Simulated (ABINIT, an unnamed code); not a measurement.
# AlGaN2 (P3m1): Bethe-Salpeter spectra with ABINIT, part 3 of 3

Wanted: excitons and ε₂ of AlGaN2 (P3m1), with cost.

ABINIT 10.8.3.22 (patched build) and the unnamed code; LDA and many-body steps on it, plane waves. Known limits of the many-body steps: not at the basis limit; exchange with frozen shells missing; no spin-orbit coupling; coarse k mesh; bindings not settled in the k mesh.

So far. Step 13 (Empty states on the mesh, 6×6×4 mesh, 29 bands): On this mesh the gap is 3.248 eV.

## Step 15: First band above the last

Level of this step: Bethe-Salpeter equation on LDA with a scissors shift, plane waves, norm-conserving pseudopotentials (ABINIT).

Contents of run.abi:

```
acell 3*1.0 Angstrom
rprim 
  3.145282644058 -0.000000000015 0.000000000000
  -1.572641322016 2.723894671844 0.000000000000
  0.000000000000 0.000000000000 5.096893730000
ntypat 3
znucl 13 31 7
natom 4
typat 1 2 3 3
xred 
  0.000000000000 0.000000000000 0.999263770000
  0.666666666667 0.333333333333 0.497174210000
  0.666666666667 0.333333333333 0.111803640000
  0.000000000000 0.000000000000 0.628158390000
pp_dirpath "pseudos"
pseudos "Al.upf, Ga.upf, N.upf"
ecut 36
ngkpt 3 3 2
nshiftk 1
shiftk 0 0 0
kptopt 1
chksymbreak 0
istwfk *1
occopt 1
irdwfk 1
optdriver 99
bs_calctype 1
mbpt_sciss 0.878 eV
bs_loband 16
nband 15
bs_exchange_term 1
bs_coulomb_term 11
bs_coupling 0
bs_algorithm 1
bs_freq_mesh 0 7 0.05 eV
zcut 0.15 eV
ecuteps 3.6
ecutwfn 18
inclvkb 2
irdscr 1
indata_prefix "in"
outdata_prefix "out"
tmpdata_prefix "tmp"
```

On the command line:

```sh
abinit run.abi > log
```

Numbers of over 12 decimals in the logs are rounded to 6 here.

The log of the run:

```text
.Version 10.8.3.22 of ABINIT. v10.8.2 released Aug 2026.

 Symmetries : space group P3 m 1 (#156); Bravais hP (primitive hexag.)
================================================================================
 Values of the parameters that define the memory need of the present run
     intxc =       0    ionmov =       0      iscf =       7    lmnmax =       6
     lnmax =       6     mgfft =      40  mpssoang =       3    mqgrid =    3001
     natom =       4  nloc_mem =       1    nspden =       1   nspinor =       1
    nsppol =       1      nsym =       6    n1xccc =    2501    ntypat =       3
    occopt =       1   xclevel =       1
-    mband =          15        mffmem =           1         mkmem =           6
       mpw =        1099          nfft =       23040          nkpt =           6
================================================================================
  Rough estimation (10% accuracy) of disk space for files :
================================================================================

--------------------------------------------------------------------------------
------------- Echo of variables that govern the present computation ------------
--------------------------------------------------------------------------------
 -outvars: echo values of preprocessed input variables --------
            acell      1.8897261259E+00  1.8897261259E+00  1.8897261259E+00 Bohr

     bs_algorithm           1
     bs_freq_mesh      0.00000000E+00  2.57245255E-01  1.83746611E-03 Hartree
        bs_loband          16
      chksymbreak           0
             ecut      1.80000000E+01 Hartree
          ecuteps      3.60000000E+00 Hartree
          ecutwfn      1.80000000E+01 Hartree
-          fftalg         112
           irdscr           1
[...]
6)     3.33333333E-01  3.33333333E-01  5.00000000E-01       0.11111

 Together with  6 symmetry operations and time-reversal symmetry
 yields    18 points in the full Brillouin Zone.

 vcoul_init : cutoff-mode = AUXILIARY_FUNCTION
 q-points for optical limit:   1
     1)      0.000010    0.000020    0.000030
 setmesh: FFT mesh size selected  =    15x   15x   27
          total number of points  =         6075

 ==== Fundamental parameters for the solution of the Bethe-Salpeter equation: ====
 Algorithm: Direct diagonalization.
 Dimension of the v, W matrices,  npweps  = 99
 Cutoff for the wavefunctions,    npwwfn  = 1099
 Number of k-points in the IBZ,   nkibz   = 6
 Highest empty band included,     nband   = 15
 === Spin UP ===
 Number of resonant transitions          0
 Lowest occupied state                   16
 Highest occupied state                  13
 Lowest unoccupied state                 14
 Highest unoccupied state                15
 Minimum frequency [eV]           Emin    =   0.00
 Maximum frequency [eV]           Emax    =   7.00
 Frequency step [eV]              dE      =   0.05
 Lorentzian broadening [eV]       eta     =   0.15
 RPA L0 with KS energies and KS wavefunctions
 Scissors operator energy [eV] =          0.88
 Local fields effects (v term) included
 Excitonic effects (W term) included
 Full W_GG' included
 W is read from an external SCR file
 Resonant-only calculation (Hermitian case)

 Calculating epsilon_Macro(q-->0,w), along the following directions:
 q = (  0.819237  0.000000  0.000000) [r.l.u.]
 q = (  0.000000  0.819237  0.000000) [r.l.u.]
 q = (  0.000000  0.000000  1.532938) [r.l.u.]
 q = (  0.945973 -0.472986  0.000000) [r.l.u.]
 q = ( -0.000000  0.819237  0.000000) [r.l.u.]
 q = (  0.000000  0.000000  1.532938) [r.l.u.]
 Number of electrons calculated from density =   25.8405; Expected =   26.0000
 average of density, n =  0.087690
 r_s =    1.3963
 omega_plasma =   28.5647 [eV]

. Writing resonant excitonic Hamiltonian on file out_BSR; file size=   0.00 [Gb].

--- !ERROR
message: |
    Wrong number of transitions: my_hsize= 0

--- from the log ---
Wrong number of transitions: my_hsize= 0
```

The run stopped with an error.

The program's words: Wrong number of transitions: my_hsize= 0

The fault put into this input: a window without a filled band.

## Step 16: The runs together

```csv
run,mesh,transitions,broadening (eV),direct gap (eV),lowest state (eV),binding (eV),mesh cell's term (eV),tallest peak (eV),height
excitons,3×3×2,432,0.15,3.799,3.197,0.602,0.671,6.40,19.2
triplet (no exchange term),3×3×2,180,0.15,3.799,3.108,0.691,0.671,-,-
beyond Tamm-Dancoff,3×3×2,180,0.15,3.799,3.200,0.599,0.671,6.60,16.6
RPA with local fields (no direct term),3×3×2,432,0.15,3.799,-,-,-,8.60,22.4
model screening,3×3×2,432,0.15,3.799,-,-,0.868,6.40,19.0
"denser, shifted k mesh (6×6×4)",6×6×4,3456,0.15,4.126,-,-,0.434,6.10,10.9
"denser, shifted k mesh (6×6×4)",6×6×4,3456,0.15,4.126,-,-,0.434,6.10,10.9
```

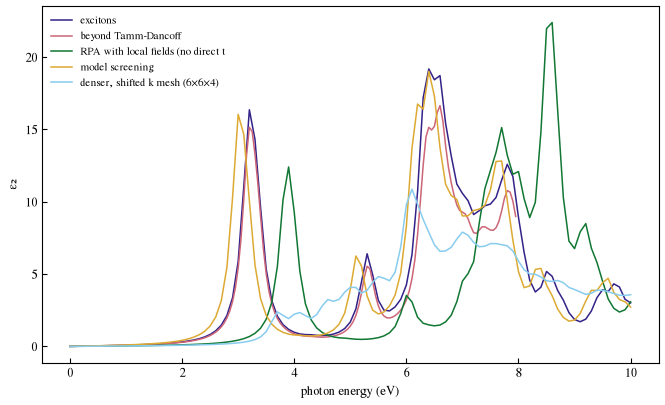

The spectra of the runs.

## Step 17: Results

| Property | Result |
| --- | --- |
| excitons | lowest state 3.197 eV (not settled in the k mesh) |
| triplet (no exchange term) | lowest state 3.108 eV (not settled in the k mesh) |
| beyond Tamm-Dancoff | lowest state 3.200 eV (not settled in the k mesh) |
| RPA with local fields (no direct term) | tallest peak 8.6 eV |
| model screening | tallest peak 6.4 eV |
| denser, shifted k mesh (6×6×4) | tallest peak 6.1 eV |
| denser, shifted k mesh (6×6×4) | tallest peak 6.1 eV |

**Reading.** On the 3×3×2 mesh the lowest exciton lies at 3.197 eV, 0.602 eV below the direct gap; one cell of the mesh carries a screened Coulomb term of 0.67 eV by a cubic estimate, rough for this lattice, so this binding is not shown settled. Triplet (no exchange term), against «excitons (3×3×2)»: the lowest state moves by −0.088 eV (keys changed: bs_loband, nband, bs_exchange_term and bs_freq_mesh). Triplets are dark. Beyond Tamm-Dancoff, against «excitons (3×3×2)»: the lowest state stays within 0.01 eV (keys changed: bs_loband, nband, bs_coupling and bs_freq_mesh). RPA with local fields (no direct term), against «excitons (3×3×2)»: the tallest peak goes from 6.40 eV to 8.60 eV (keys changed: bs_coulomb_term, bs_algorithm, bs_haydock_niter and bs_haydock_tol). Model screening, against «excitons (3×3×2)»: the tallest peak stays (keys changed: bs_coulomb_term, bs_algorithm, irdscr, mdf_epsinf, irdden, bs_haydock_niter and bs_haydock_tol). Denser, shifted k mesh (6×6×4), against «model screening (3×3×2)»: the tallest peak goes from 6.40 eV to 6.10 eV (keys changed: ngkpt, shiftk, kptopt and ecuteps). Denser, shifted k mesh (6×6×4), against «denser, shifted k mesh (6×6×4)»: the tallest peak stays. For «beyond Tamm-Dancoff» the program prints the energy to 0.01 eV alone, so further digits and smaller shifts mean nothing. A rigid shift treats all transitions alike. In the G0W0 table the openings from the upper filled bands to the empty bands at the same k run from +0.88 to +1.02 eV (median +0.95), where the shift is +0.88 eV, so peaks stand off by such differences. Lines within a few meV of each other can be one level split by numerical noise, or distinct levels. Screening is static and electronic alone, and only transitions inside the band window count. The 3×3×2 mesh is coarse for this cell, which bears on the long-range parts of exchange and screening. The norm-conserving file of at least one element keeps a d shell over frozen s and p shells of the same row. Exchange with those shells is missing from the self-energy, an error of 0.3 to 0.9 eV in cases checked, whose sign depends on which edge lies on those atoms. The many-body steps are scalar-relativistic: spin-orbit coupling is not in them.

[Paths, hosts, dates, memory and timing lines, banners, echoed tables and standing remarks are left out of the program output.]

[Logs are printed without paths, hosts, clocks, repeated set-up lines and the standing remarks that a program may print on its own settings, such as how far it seeks lower states.]

[Runs of the session that timed out or met a known fault of the program may be left out.]

[Hosts, paths, dates, database ids (printed as entryN), source tags and the programs' standing remarks are cut or masked in the printed files.]

[G0W0 gaps are taken among the corrected bands and points alone; a level outside them can change the order at an edge.]

[Where the unnamed code stands beside ABINIT at settings called matched, ABINIT's density can come from a denser mesh and the files from another edition; pairs whose starting gaps differed by over 0.03 eV were left out, so agreement reads better than it is.]
